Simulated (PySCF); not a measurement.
# Te2 (SMILES [Te]=[Te]): USVWN5/def2-TZVPP (core potential)

What is the energy change on altering one bond length of Te2 at USVWN5/def2-TZVPP (core potential)? 

The results are computed with PySCF 2.14.0.

5 further runs of the same task are left out: 1 that didn't finish, 4 set aside as unsound or not needed.

## 1. The system as given

The species is Te2 (2 atoms), meant as a triplet with charge 0. SMILES: `[Te]=[Te]`. Geometry: a GFN2-xTB relaxation, a rough one for these elements and not checked as a minimum.

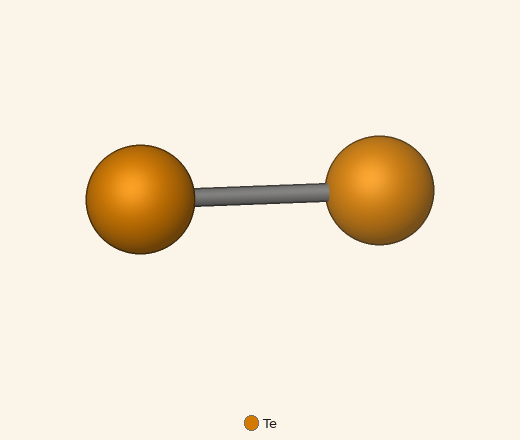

Viewed from a chosen angle; tellurium orange.

## 2. The energy at USVWN5/def2-TZVPP (core potential)

Input file geometry.xyz:

```xyz
2
Te2
Te     0.000000     0.000000     0.000000
Te     0.000000     0.000000     2.602570
```

Input file input.py:

```python
from pyscf import gto, dft

mol = gto.Mole()
mol.atom = 'geometry.xyz'
mol.ecp = 'def2-svp'
mol.verbose = 4
mol.basis = 'def2-tzvpp'
mol.max_memory = 1860
mol.charge = 0
mol.spin = 2
mol.build()

mf = dft.UKS(mol, xc='svwn')
mf.grids.level = 5
mf.conv_tol = 1e-10
mf.kernel()
if not mf.converged:
    mf = mf.newton().run(mf.mo_coeff, mf.mo_occ)

e_final = mf.e_tot
print('E(%s) = %.9f' % ('SVWN5', e_final))
```

Launch:

```
OMP_NUM_THREADS=1 python input.py
```

The log of the run:

```text
PySCF version 2.14.0

[INPUT] num. atoms = 2
[INPUT] num. electrons = 48
[INPUT] charge = 0
[INPUT] spin (= nelec alpha-beta = 2S) = 2
[INPUT] symmetry False subgroup None
[INPUT] Mole.unit = angstrom
[INPUT] Symbol           X                Y                Z      unit          X                Y                Z       unit  Magmom
[INPUT]  1 Te     0.000000000000   0.000000000000   0.000000000000 AA    0.000000000000   0.000000000000   0.000000000000 Bohr   0.0
[INPUT]  2 Te     0.000000000000   0.000000000000   2.602570000000 AA    0.000000000000   0.000000000000   4.918144520009 Bohr   0.0

nuclear repulsion = 117.117339203142
number of shells = 32
number of NR pGTOs = 184
number of NR cGTOs = 100
basis = def2-tzvpp
ecp = def2-svp

******** <class 'pyscf.dft.uks.UKS'> ********
method = UKS
initial guess = minao
damping factor = 0
level_shift factor = 0
DIIS = <class 'pyscf.scf.diis.CDIIS'>
diis_start_cycle = 1
diis_space = 8
diis_damp = 0
SCF conv_tol = 1e-10
SCF conv_tol_grad = None
SCF max_cycles = 50
direct_scf = True
direct_scf_tol = 1e-13
number electrons alpha = 25  beta = 23
XC library pyscf.dft.libxc version 7.0.0
    S. Lehtola, C. Steigemann, M. J.T. Oliveira, and M. A.L. Marques.,  SoftwareX 7, 1–5 (2018)
XC functionals = svwn
    P. A. M. Dirac.,  Math. Proc. Cambridge Philos. Soc. 26, 376 (1930)
    F. Bloch.,  Z. Phys. 57, 545 (1929)
    S. H. Vosko, L. Wilk, and M. Nusair.,  Can. J. Phys. 58, 1200 (1980)
radial grids:
    Treutler-Ahlrichs [JCP 102, 346 (1995); DOI:10.1063/1.469408] (M4) radial grids

becke partition: Becke, JCP 88, 2547 (1988); DOI:10.1063/1.454033
pruning grids: <function nwchem_prune>
grids dens level: 5
symmetrized grids: False
atomic radii adjust function: <function treutler_atomic_radii_adjust>
small_rho_cutoff = 0
Set gradient conv threshold to 1e-05
tot grids = 93648
init E= -452.062102835687
[... the frontier-level lines of each cycle are left out ...]


cycle= 1 E= -532.536751722345  delta_E= -80.5  |g|= 3.14  |ddm|= 27.5
cycle= 2 E= -531.33608857085  delta_E=  1.2  |g|=  3.9  |ddm|= 9.42
cycle= 3 E= -535.251664969055  delta_E= -3.92  |g|= 0.436  |ddm|= 4.21
cycle= 4 E= -535.265813041623  delta_E= -0.0141  |g|= 0.429  |ddm|= 0.767
cycle= 5 E= -535.321463779102  delta_E= -0.0557  |g|= 0.0329  |ddm|= 0.302
cycle= 6 E= -535.322175869391  delta_E= -0.000712  |g|= 0.00155  |ddm|= 0.0764
cycle= 7 E= -535.322177050878  delta_E= -1.18e-06  |g|= 0.000269  |ddm|= 0.00227
cycle= 8 E= -535.322177089008  delta_E= -3.81e-08  |g|= 3.03e-05  |ddm|= 0.000517
cycle= 9 E= -535.322177089616  delta_E= -6.08e-10  |g|= 4.23e-06  |ddm|= 7.11e-05
cycle= 10 E= -535.322177089627  delta_E= -1.16e-11  |g|= 6.35e-07  |ddm|= 7.19e-06
Extra cycle  E= -535.322177089625  delta_E= 2.27e-12  |g|= 1.24e-06  |ddm|= 1.99e-06
converged SCF energy = -535.322177089625  <S^2> = 2.0017091  2S+1 = 3.0011392
E(SVWN5) = -535.322177090
```

Wall time 17 s (1 thread of Arm Neoverse V2, shared host); peak memory 0.34 GiB.

## 3. The distorted shape

Input file mol.xyz:

```xyz
2
Te2
Te     0.000000     0.000000    -1.301330
Te     0.000000     0.000000     2.602570
```

Input file run.py:

```python
from pyscf import gto, dft

molecule = gto.M(
    atom='mol.xyz',
    basis='def2-tzvpp',
    max_memory=1860,
    ecp={'Te': 'def2-svp'},
    verbose=3,
    spin=2,
)

ks = dft.UKS(molecule)
ks.xc = 'svwn'
ks.conv_tol = 1e-10
ks.grids.level = 5
ks.kernel()
if not ks.converged:
    ks = ks.newton().run(ks.mo_coeff, ks.mo_occ)

etot = ks.e_tot
print(f'total energy: {etot:.8f} hartree')
```

Launch:

```
OMP_NUM_THREADS=1 python run.py
```

The log of the run:

```text
converged SCF energy = -535.203576347124  <S^2> = 2.0015413  2S+1 = 3.0010274
total energy: -535.20357635 hartree
```

Run time: 13 s. Hardware: 1 thread of Arm Neoverse V2, shared host; peak memory 0.34 GiB.

## 4. Results

Level: USVWN5/def2-TZVPP (core potential).

```
                                                           quantity          value
                                          first shape: total energy  -535.32218 Eh
                                         first shape: dipole moment         0.00 D
                    first shape: HOMO energy (highest over α and β)       -5.42 eV
                     first shape: LUMO energy (lowest over α and β)       -4.71 eV
                                                  first shape: ⟨S²⟩          2.002
                                      distorted shape: total energy  -535.20358 Eh
                                     distorted shape: dipole moment         0.00 D
                distorted shape: HOMO energy (highest over α and β)       -5.91 eV
                 distorted shape: LUMO energy (lowest over α and β)       -5.81 eV
                                              distorted shape: ⟨S²⟩          2.002
energy change with the Te1–Te2 bond stretched from 2.603 to 3.904 Å       3.227 eV
```

**Reading.** With the Te1–Te2 bond stretched from 2.603 to 3.904 Å the energy rises by 3.23 eV (74 kcal/mol). The first shape isn't relaxed at this level, so the change isn't measured from a minimum.
